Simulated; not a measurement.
# C₇H₈S: a spread of methods and bases

How do the results and run time of C₇H₈S respond when the settings are drawn wide?

Method: the settings change from run to run; program: unnamed code, Gaussian basis.

## Step 1: The molecule

The geometry comes from an earlier relaxation with PBE0-D4 in a triple-zeta def2 set; it is a stationary point, not always the lowest conformer.

16 atoms, charge 0, spin multiplicity 1.

Atoms are counted from 1 here; the program's logs count them from 0.

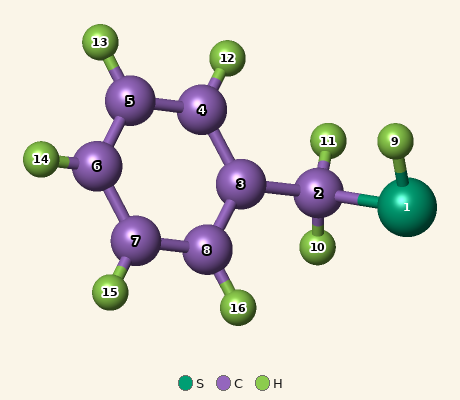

The geometry (sulfur teal, carbon purple, hydrogen green); atoms are numbered from 1 in the order of the file.

## Step 2: PBE-QIDH/aug-cc-pVDZ

This run has high accuracy.

in.yaml

```yaml
crystal:
  periodic: [false, false, false]
  atoms:
    - {symbol: S, position_ang: [1.701127, -1.262686, 2.337114]}
    - {symbol: C, position_ang: [1.502367, -1.298861, 0.528055]}
    - {symbol: C, position_ang: [0.395194, -0.427326, 0.026430]}
    - {symbol: C, position_ang: [0.684398, 0.732117, -0.683068]}
    - {symbol: C, position_ang: [-0.334513, 1.554338, -1.143813]}
    - {symbol: C, position_ang: [-1.656939, 1.221808, -0.900670]}
    - {symbol: C, position_ang: [-1.955301, 0.064099, -0.193239]}
    - {symbol: C, position_ang: [-0.937247, -0.751223, 0.268519]}
    - {symbol: H, position_ang: [1.811854, 0.070673, 2.446575]}
    - {symbol: H, position_ang: [1.305638, -2.350343, 0.306189]}
    - {symbol: H, position_ang: [2.448590, -1.034875, 0.054675]}
    - {symbol: H, position_ang: [1.719644, 0.992637, -0.879738]}
    - {symbol: H, position_ang: [-0.092110, 2.455086, -1.696185]}
    - {symbol: H, position_ang: [-2.454987, 1.860693, -1.260767]}
    - {symbol: H, position_ang: [-2.988286, -0.202759, -0.000924]}
    - {symbol: H, position_ang: [-1.172227, -1.646081, 0.835148]}
basis:
  gaussian: {orbitals: aug-cc-pVDZ}
hamiltonian: {xc: {name: PBE-QIDH}}
accuracy: high
output: {forces: true}
```

Launch:

```sh
> dft run in.yaml --threads 2 --pin off --events-out ev --progress --plain --max-ram 32768MiB --backend cpu
```

What it wrote:

```text
Functional definition: PBE-QIDH
  name "PBE-QIDH"
  cite "Brémond, Sancho-García, Pérez-Jiménez & Adamo, J. Chem. Phys. 141, 031101 (2014) doi:10.1063/1.4890314"
  cite "Perdew, Burke & Ernzerhof, Phys. Rev. Lett. 77, 3865 (1996) doi:10.1103/PhysRevLett.77.3865"
  parameter a = 3^(-1/3)
  parameter c = 1/3
  exchange = (1 - a)*pbe_x + a*exact_x
  correlation = (1 - c)*pbe_c + c*(mp2_os + mp2_ss)
4974 factors; integrals over basis functions are off by at most 3.8e-9 eV
mean field evaluation 1: about -18189.5572 eV, gradient 5.0e1 eV
mean field evaluation 2: about -18189.5516 eV, gradient 5.0e1 eV
mean field evaluation 4: about -18196.3145 eV, gradient 4.7e0 eV
mean field evaluation 8: about -18196.3797 eV, gradient 1.1e-1 eV
mean field evaluation 16: about -18196.3798 eV, gradient 7.4e-5 eV
mean field -18196.37975073 eV, -668.7046218903 hartree, gradient 2.8e-8 eV, S^2 0.000000; 0 other end points of the search recorded, 0 dependent functions left out
12 core orbitals not correlated: weight in the atoms' cores, before any rotation towards them, 1.000 or more for the frozen orbitals, at most 0.000 for the correlated occupied ones
reference -18196.37975402 eV, -668.7046220109 hartree; 21, 21 occupied and 227, 227 virtual orbitals, 4974 factors
second order -34.15246149 eV of doubles, -0.00000000 eV of singles
the calculation of the forces begins
Total energy: -18207.76390785 eV, -669.1229819478 hartree
Atom 0 at     1.701127    -1.262686     2.337114 Å, force    -0.007124    -0.108078     0.164265 eV/Å
Atom 1 at     1.502367    -1.298861     0.528055 Å, force     0.004036    -0.046194    -0.071416 eV/Å
Atom 2 at     0.395194    -0.427326     0.026430 Å, force     0.166658    -0.113444     0.080824 eV/Å
Atom 3 at     0.684398     0.732117    -0.683068 Å, force     0.234506     0.023129    -0.023514 eV/Å
Atom 4 at    -0.334513     1.554338    -1.143813 Å, force     0.060134     0.209870    -0.128232 eV/Å
Atom 5 at    -1.656939     1.221808    -0.900670 Å, force    -0.185863     0.138114    -0.077582 eV/Å
Atom 6 at    -1.955301     0.064099    -0.193239 Å, force    -0.238780    -0.047660     0.033337 eV/Å
Atom 7 at    -0.937247    -0.751223     0.268519 Å, force     0.000615    -0.217053     0.144303 eV/Å
Atom 8 at     1.811854     0.070673     2.446575 Å, force     0.010949     0.137403     0.017871 eV/Å
Atom 9 at     1.305638    -2.350343     0.306189 Å, force    -0.039648    -0.111119    -0.038371 eV/Å
Atom 10 at     2.448590    -1.034875     0.054675 Å, force     0.107626     0.048274    -0.049740 eV/Å
Atom 11 at     1.719644     0.992637    -0.879738 Å, force     0.130088     0.038236    -0.028887 eV/Å
Atom 12 at    -0.092110     2.455086    -1.696185 Å, force     0.028662     0.117968    -0.072702 eV/Å
Atom 13 at    -2.454987     1.860693    -1.260767 Å, force    -0.103490     0.083491    -0.047120 eV/Å
Atom 14 at    -2.988286    -0.202759    -0.000924 Å, force    -0.135024    -0.033055     0.024048 eV/Å
Atom 15 at    -1.172227    -1.646081     0.835148 Å, force    -0.033346    -0.119883     0.072916 eV/Å
Dipole moment:    -0.052562     0.147283    -0.267532 e Å
```

It took 3 min on 2 threads of AMD EPYC 7R13, shared host; peak memory 2.6 GiB.

Largest force 0.261 eV/Å, dipole 1.49 D.

## Step 3: wPBEh/aug-pcseg-2

This run has charge +1, multiplicity 2, relativity set to none, high accuracy, the search for lower states set to off.

in.yaml: that of step 2 with these lines changed.

```diff
@@ -20,5 +20,8 @@
 basis:
-  gaussian: {orbitals: aug-cc-pVDZ}
-hamiltonian: {xc: {name: PBE-QIDH}}
+  gaussian: {orbitals: aug-pcseg-2}
+total_charge: 1
+magnetization: {spin_polarized: true, initial_magnetization: 1}
+hamiltonian: {xc: {name: wPBEh}, pseudopotentials: {relativity: none}}
 accuracy: high
+scf: {lower_state_search: off}
 output: {forces: true}
```

Launch:

```sh
> dft run in.yaml --threads 2 --pin off --events-out ev --progress --plain --max-ram 32768MiB --backend cuda --devices 0, --max-vram 18GiB
```

What it wrote:

```text
Functional definition: wPBEh
  name "wPBEh"
  cite "Heyd, Scuseria & Ernzerhof, J. Chem. Phys. 118, 8207 (2003) doi:10.1063/1.1564060"
  cite "Krukau, Vydrov, Izmaylov & Scuseria, J. Chem. Phys. 125, 224106 (2006) doi:10.1063/1.2404663"
  cite "Heyd & Scuseria, J. Chem. Phys. 120, 7274 (2004) doi:10.1063/1.1668634"
  cite "Ernzerhof & Perdew, J. Chem. Phys. 109, 3313 (1998) doi:10.1063/1.476928"
  cite "Perdew, Burke & Ernzerhof, Phys. Rev. Lett. 77, 3865 (1996) doi:10.1103/PhysRevLett.77.3865"
  parent pbe
  parameter a = 0.25
  parameter omega = 0.11/bohr
  exchange = wpbe_x - a*pbe_x_sr(omega) + a*exact_x_sr(omega)
  correlation = pbe_c
these checks for a lower state are left out or cut short: stability, starts, cluster_reference, orbital_swaps, neighbouring_geometries, increment
8073 factors; integrals over basis functions are off by at most 8.5e-9 eV
249 factors; integrals over basis functions are off by at most 1.6e-9 eV
mean field evaluation 1: about -18170.0130 eV, gradient 8.1e1 eV
mean field evaluation 2: about -17256.7056 eV, gradient 3.4e2 eV
mean field evaluation 4: about -18200.8535 eV, gradient 3.2e1 eV
mean field evaluation 8: about -18207.8658 eV, gradient 1.2e0 eV
mean field evaluation 16: about -18207.9613 eV, gradient 3.5e-2 eV
mean field evaluation 32: about -18207.9613 eV, gradient 3.9e-5 eV
mean field -18207.96133869 eV, -669.1302373972 hartree, gradient 6.0e-8 eV, S^2 0.760295; 0 other end points of the search recorded, 5 dependent functions left out
the calculation of the forces begins
reference -18207.96134859 eV, -669.1302377614 hartree; 33, 32 occupied and 518, 519 virtual orbitals, 8073 factors
Total energy: -18207.96134859 eV, -669.1302377614 hartree
Atom 0 at     1.701127    -1.262686     2.337114 Å, force    -0.564193     0.191030    -0.421093 eV/Å
Atom 1 at     1.502367    -1.298861     0.528055 Å, force     0.229288    -0.261865    -0.573076 eV/Å
Atom 2 at     0.395194    -0.427326     0.026430 Å, force     0.973066     0.105943     0.471007 eV/Å
Atom 3 at     0.684398     0.732117    -0.683068 Å, force     0.148499     0.806071    -0.328561 eV/Å
Atom 4 at    -0.334513     1.554338    -1.143813 Å, force     1.394438    -0.023348    -0.098635 eV/Å
Atom 5 at    -1.656939     1.221808    -0.900670 Å, force    -0.852565    -0.309268     0.220019 eV/Å
Atom 6 at    -1.955301     0.064099    -0.193239 Å, force    -0.211140    -0.348151     0.123204 eV/Å
Atom 7 at    -0.937247    -0.751223     0.268519 Å, force    -1.226756    -0.180430     0.474589 eV/Å
Atom 8 at     1.811854     0.070673     2.446575 Å, force     0.067655     0.162891     0.068417 eV/Å
Atom 9 at     1.305638    -2.350343     0.306189 Å, force     0.031223    -0.028297     0.027905 eV/Å
Atom 10 at     2.448590    -1.034875     0.054675 Å, force     0.031806    -0.059756     0.090504 eV/Å
Atom 11 at     1.719644     0.992637    -0.879738 Å, force    -0.096112     0.024788    -0.007657 eV/Å
Atom 12 at    -0.092110     2.455086    -1.696185 Å, force     0.005569    -0.080070     0.002589 eV/Å
Atom 13 at    -2.454987     1.860693    -1.260767 Å, force     0.029320    -0.023151     0.038646 eV/Å
Atom 14 at    -2.988286    -0.202759    -0.000924 Å, force     0.089689     0.005429    -0.022559 eV/Å
Atom 15 at    -1.172227    -1.646081     0.835148 Å, force    -0.049788     0.018183    -0.065298 eV/Å
Dipole moment:     0.156897     0.063721     0.020552 e Å
Checks for a lower state left out: stability, starts, cluster_reference, orbital_swaps, neighbouring_geometries, increment
```

Wall time 37 s (1 × H100 (card shared with other runs) with 2 threads of AMD EPYC 7R13, shared host); peak host memory 2.1 GiB.

Largest force 1.398 eV/Å, ⟨S²⟩ 0.760.

## Step 4: wB97X/6-31G*

Set apart from the defaults: multiplicity 3, atoms shaken by 0.15 Å.

in.yaml

```yaml
crystal:
  periodic: [false, false, false]
  atoms:
    - {symbol: S, position_ang: [1.833235, -1.196367, 2.326953]}
    - {symbol: C, position_ang: [1.439584, -1.372540, 0.555445]}
    - {symbol: C, position_ang: [0.555402, -0.237560, -0.173630]}
    - {symbol: C, position_ang: [0.395281, 0.484416, -0.851813]}
    - {symbol: C, position_ang: [-0.615238, 1.468081, -1.112961]}
    - {symbol: C, position_ang: [-1.620123, 1.194909, -0.786887]}
    - {symbol: C, position_ang: [-2.023997, -0.210799, -0.042016]}
    - {symbol: C, position_ang: [-1.076514, -0.877274, 0.234329]}
    - {symbol: H, position_ang: [1.869556, 0.190604, 2.036865]}
    - {symbol: H, position_ang: [1.562584, -2.379901, 0.394625]}
    - {symbol: H, position_ang: [2.702038, -0.845880, -0.032359]}
    - {symbol: H, position_ang: [1.637799, 0.888183, -0.877225]}
    - {symbol: H, position_ang: [0.246291, 2.543015, -1.817755]}
    - {symbol: H, position_ang: [-2.424526, 1.625650, -1.255702]}
    - {symbol: H, position_ang: [-3.112848, -0.120868, -0.076930]}
    - {symbol: H, position_ang: [-0.969769, -1.666291, 0.579141]}
basis:
  gaussian: {orbitals: "6-31G*"}
magnetization: {spin_polarized: true, initial_magnetization: 2}
hamiltonian: {xc: {name: wB97X}}
output: {forces: true}
```

Launch:

```sh
> dft run in.yaml --threads 2 --pin off --events-out ev --progress --plain --max-ram 32768MiB --backend cpu
```

What it wrote:

```text
Functional definition: wB97X
  name "wB97X"
  cite "Chai & Head-Gordon, J. Chem. Phys. 128, 084106 (2008) doi:10.1063/1.2834918"
  cite "Becke, J. Chem. Phys. 107, 8554 (1997) doi:10.1063/1.475007"
  parameter omega = 0.3/bohr
  parameter cx = 0.157706
  parameter cx1 = 0.726479
  parameter cx2 = 1.04760
  parameter cx3 = -5.70635
  parameter cx4 = 13.2794
  parameter css1 = -4.33879
  parameter css2 = 18.2308
  parameter css3 = -31.7430
  parameter css4 = 17.2901
  parameter cos1 = 2.37031
  parameter cos2 = -11.3995
  parameter cos3 = 6.58405
  parameter cos4 = -3.78132
  # The coefficients of nought are those of the uniform gas.
  exchange = spin_sum(e_x_unif_sr(omega)*poly(b97_u_x, 1 - cx, cx1, cx2, cx3, cx4)) + cx*exact_x_sr(omega)
      + exact_x_lr(omega)
  correlation = spin_sum(e_c_pw_same_spin*poly(b97_u_same, 1, css1, css2, css3, css4))
      + integral(e_c_pw_opposite_spin*poly(b97_u_opposite, 1, cos1, cos2, cos3, cos4))
1434 factors; integrals over basis functions are off by at most 9.2e-4 eV
358 factors; integrals over basis functions are off by at most 6.7e-6 eV
mean field evaluation 1: about -18183.9984 eV, gradient 4.5e1 eV
mean field evaluation 2: about -18165.0361 eV, gradient 7.0e1 eV
mean field evaluation 4: about -18195.1651 eV, gradient 5.7e0 eV
mean field evaluation 8: about -18196.2693 eV, gradient 1.1e0 eV
mean field evaluation 16: about -18196.7798 eV, gradient 1.0e-1 eV
mean field evaluation 32: about -18196.7811 eV, gradient 4.3e-4 eV
mean field -18196.78107082 eV, -668.7193701315 hartree, gradient 4.5e-5 eV, S^2 2.019182; 4 other end points of the search recorded, 0 dependent functions left out
the calculation of the forces begins
reference -18196.78104563 eV, -668.7193692058 hartree; 34, 32 occupied and 106, 108 virtual orbitals, 1434 factors
Total energy: -18196.78104563 eV, -668.7193692058 hartree
Atom 0 at     1.833235    -1.196367     2.326953 Å, force    -0.930096     2.560524    -1.063045 eV/Å
Atom 1 at     1.439584    -1.372540     0.555445 Å, force     4.734200     6.511395    -1.677261 eV/Å
Atom 2 at     0.555402    -0.237560    -0.173630 Å, force     8.279344   -38.750679    31.810440 eV/Å
Atom 3 at     0.395281     0.484416    -0.851813 Å, force    -7.102188    34.959915   -28.667203 eV/Å
Atom 4 at    -0.615238     1.468081    -1.112961 Å, force    29.648400     6.179939    -9.793693 eV/Å
Atom 5 at    -1.620123     1.194909    -0.786887 Å, force   -25.611280    -7.461900     7.428338 eV/Å
Atom 6 at    -2.023997    -0.210799    -0.042016 Å, force    -6.833493     8.190368    -3.718734 eV/Å
Atom 7 at    -1.076514    -0.877274     0.234329 Å, force     2.548280     6.619161    -2.197951 eV/Å
Atom 8 at     1.869556     0.190604     2.036865 Å, force     0.229194    -1.512508     1.290726 eV/Å
Atom 9 at     1.562584    -2.379901     0.394625 Å, force    -0.950707    -2.495112    -1.589911 eV/Å
Atom 10 at     2.702038    -0.845880    -0.032359 Å, force    -3.472679    -1.666650     1.332129 eV/Å
Atom 11 at     1.637799     0.888183    -0.877225 Å, force     1.291885     1.282756    -0.916949 eV/Å
Atom 12 at     0.246291     2.543015    -1.817755 Å, force    -1.660169    -1.061523     1.021866 eV/Å
Atom 13 at    -2.424526     1.625650    -1.255702 Å, force    -2.879747     1.499672    -0.012069 eV/Å
Atom 14 at    -3.112848    -0.120868    -0.076930 Å, force     0.288631    -1.132479     0.659164 eV/Å
Atom 15 at    -0.969769    -1.666291     0.579141 Å, force     2.420424   -13.722881     6.094154 eV/Å
Dipole moment:    -0.319743    -0.490868     0.100035 e Å
```

It took 31 s on 2 threads of AMD EPYC 7R13, shared host; peak memory 0.81 GiB.

Largest force 50.814 eV/Å, dipole 2.85 D, ⟨S²⟩ 2.019.

## Step 5: revPBE0/aug-cc-pVTZ

in.yaml

```yaml
crystal:
  periodic: [false, false, false]
  atoms:
    - {symbol: S, position_ang: [1.701127, -1.262686, 2.337114]}
    - {symbol: C, position_ang: [1.502367, -1.298861, 0.528055]}
    - {symbol: C, position_ang: [0.395194, -0.427326, 0.026430]}
    - {symbol: C, position_ang: [0.684398, 0.732117, -0.683068]}
    - {symbol: C, position_ang: [-0.334513, 1.554338, -1.143813]}
    - {symbol: C, position_ang: [-1.656939, 1.221808, -0.900670]}
    - {symbol: C, position_ang: [-1.955301, 0.064099, -0.193239]}
    - {symbol: C, position_ang: [-0.937247, -0.751223, 0.268519]}
    - {symbol: H, position_ang: [1.811854, 0.070673, 2.446575]}
    - {symbol: H, position_ang: [1.305638, -2.350343, 0.306189]}
    - {symbol: H, position_ang: [2.448590, -1.034875, 0.054675]}
    - {symbol: H, position_ang: [1.719644, 0.992637, -0.879738]}
    - {symbol: H, position_ang: [-0.092110, 2.455086, -1.696185]}
    - {symbol: H, position_ang: [-2.454987, 1.860693, -1.260767]}
    - {symbol: H, position_ang: [-2.988286, -0.202759, -0.000924]}
    - {symbol: H, position_ang: [-1.172227, -1.646081, 0.835148]}
basis:
  gaussian: {orbitals: aug-cc-pVTZ}
hamiltonian: {xc: {name: revPBE0}}
```

Launch:

```sh
> dft run in.yaml --threads 2 --pin off --events-out ev --progress --plain --max-ram 32768MiB --backend cuda --devices 0, --max-vram 18GiB
```

What it wrote:

```text
Functional definition: revPBE0
  name "revPBE0"
  cite "Zhang & Yang, Phys. Rev. Lett. 80, 890 (1998) doi:10.1103/PhysRevLett.80.890"
  cite "Adamo & Barone, J. Chem. Phys. 110, 6158 (1999) doi:10.1063/1.478522"
  cite "Perdew, Burke & Ernzerhof, Phys. Rev. Lett. 77, 3865 (1996) doi:10.1103/PhysRevLett.77.3865"
  parameter a = 0.25
  parameter kappa = 1.245
  parameter beta = 0.06672455060314922
  exchange = (1 - a)*pbe_x(kappa = kappa, mu = beta*pi^2/3) + a*exact_x
  correlation = pbe_c(beta = beta)
2251 factors; their error is unknown
mean field evaluation 1: about -18209.1079 eV, gradient 7.4e1 eV
mean field evaluation 2: about -18198.0893 eV, gradient 9.8e1 eV
mean field evaluation 4: about -18222.7724 eV, gradient 8.3e0 eV
mean field evaluation 8: about -18222.9409 eV, gradient 3.3e-1 eV
mean field evaluation 16: about -18222.9540 eV, gradient 5.7e-4 eV
mean field -18222.95398580 eV, -669.6812070164 hartree, gradient 2.1e-5 eV, S^2 0.000000; 0 other end points of the search recorded, 0 dependent functions left out
reference -18222.95406588 eV, -669.6812099593 hartree; 33, 33 occupied and 523, 523 virtual orbitals, 2251 factors
Total energy: -18222.95406588 eV, -669.6812099593 hartree
```

It took 8.5 s on 1 × H100 (card shared with other runs) with 2 threads of AMD EPYC 7R13, shared host; peak host memory 1.1 GiB.

## Step 6: r2SCAN0/def2-TZVPP

Set apart from the defaults: D4 dispersion, high accuracy.

in.yaml: that of step 5 with these lines changed.

```diff
@@ -20,3 +20,4 @@
 basis:
-  gaussian: {orbitals: aug-cc-pVTZ}
-hamiltonian: {xc: {name: revPBE0}}
+  gaussian: {orbitals: def2-TZVPP}
+hamiltonian: {xc: {name: r2SCAN0}, dispersion: d4}
+accuracy: high
```

Same command.

What it wrote:

```text
Functional definition: r2SCAN0
  name "r2SCAN0"
  cite "Bursch, Neugebauer, Ehlert & Grimme, J. Chem. Phys. 156, 134105 (2022) doi:10.1063/5.0086040"
  cite "Furness, Kaplan, Ning, Perdew & Sun, J. Phys. Chem. Lett. 11, 8208 (2020) doi:10.1021/acs.jpclett.0c02405"
  cite "Furness, Kaplan, Ning, Perdew & Sun, J. Phys. Chem. Lett. 11, 9248 (2020) doi:10.1021/acs.jpclett.0c03077"
  parent r2scan
  parameter a = 0.25
  parameter k0 = 0.174
  parameter k1 = 0.065
  parameter a1 = 4.9479
  exchange = (1 - a)*r2scan_x(k0 = k0, k1 = k1, a1 = a1) + a*exact_x
  correlation = r2scan_c
6639 factors; integrals over basis functions are off by at most 5.5e-8 eV
mean field evaluation 1: about -18211.3509 eV, gradient 6.4e1 eV
mean field evaluation 2: about -18208.8631 eV, gradient 7.1e1 eV
mean field evaluation 4: about -18221.5139 eV, gradient 5.1e0 eV
mean field evaluation 8: about -18221.8877 eV, gradient 4.2e-1 eV
mean field evaluation 16: about -18221.8881 eV, gradient 4.1e-4 eV
mean field -18221.88808661 eV, -669.6420359437 hartree, gradient 5.3e-8 eV, S^2 0.000000; 0 other end points of the search recorded, 0 dependent functions left out
reference -18221.88808743 eV, -669.6420359735 hartree; 33, 33 occupied and 338, 338 virtual orbitals, 6639 factors
Total energy: -18222.03405463 eV, -669.6474001695 hartree
```

Run time: 19 s. Hardware: 1 × H100 (card shared with other runs) with 2 threads of AMD EPYC 7R13, shared host; peak host memory 1.6 GiB.

## Step 7: B97/6-31++G**

Set apart from the defaults: charge -1, multiplicity 2.

in.yaml: that of step 6 with these lines changed.

```diff
@@ -20,4 +20,5 @@
 basis:
-  gaussian: {orbitals: def2-TZVPP}
-hamiltonian: {xc: {name: r2SCAN0}, dispersion: d4}
-accuracy: high
+  gaussian: {orbitals: "6-31++G**"}
+total_charge: -1
+magnetization: {spin_polarized: true, initial_magnetization: 1}
+hamiltonian: {xc: {name: B97}}
```

Launch:

```sh
> dft run in.yaml --threads 2 --pin off --events-out ev --progress --plain --max-ram 32768MiB --backend cpu
```

What it wrote:

```text
Functional definition: B97
  name "B97"
  cite "Becke, J. Chem. Phys. 107, 8554 (1997) doi:10.1063/1.475007"
  parameter cx = 0.1943
  parameter cx0 = 0.8094
  parameter cx1 = 0.5073
  parameter cx2 = 0.7481
  parameter css0 = 0.1737
  parameter css1 = 2.3487
  parameter css2 = -2.4868
  parameter cos0 = 0.9454
  parameter cos1 = 0.7471
  parameter cos2 = -4.5961
  exchange = spin_sum(e_x_unif_s*poly(b97_u_x, cx0, cx1, cx2)) + cx*exact_x
  correlation = spin_sum(e_c_pw_same_spin*poly(b97_u_same, css0, css1, css2))
      + integral(e_c_pw_opposite_spin*poly(b97_u_opposite, cos0, cos1, cos2))
2092 factors; their error is unknown
mean field evaluation 1: about -18206.0578 eV, gradient 4.9e1 eV
mean field evaluation 2: about -18085.8475 eV, gradient 1.2e2 eV
mean field evaluation 4: about -18219.4350 eV, gradient 1.2e1 eV
mean field evaluation 8: about -18220.3272 eV, gradient 5.5e-1 eV
mean field evaluation 16: about -18220.3109 eV, gradient 5.4e-2 eV
mean field evaluation 32: about -18220.3115 eV, gradient 9.2e-4 eV
mean field evaluation 64: about -18220.3031 eV, gradient 3.9e-1 eV
mean field evaluation 96: about -18220.2834 eV, gradient 8.0e-1 eV
a density is far from that of the atoms, so the factors are made again for it
1904 factors; integrals over basis functions are off by at most 1.3e-3 eV
mean field -18220.31184866 eV, -669.5841102673 hartree, gradient 1.1e-5 eV, S^2 0.750261; 0 other end points of the search recorded, 0 dependent functions left out
reference -18220.31190040 eV, -669.5841121688 hartree; 34, 33 occupied and 170, 171 virtual orbitals, 1904 factors
Total energy: -18220.31190040 eV, -669.5841121688 hartree
```

Run time: 5.8 min. Hardware: 2 threads of AMD EPYC 7R13, shared host; peak memory 1.7 GiB.

⟨S²⟩ 0.750.

(Part 1 of 2 ends here.)
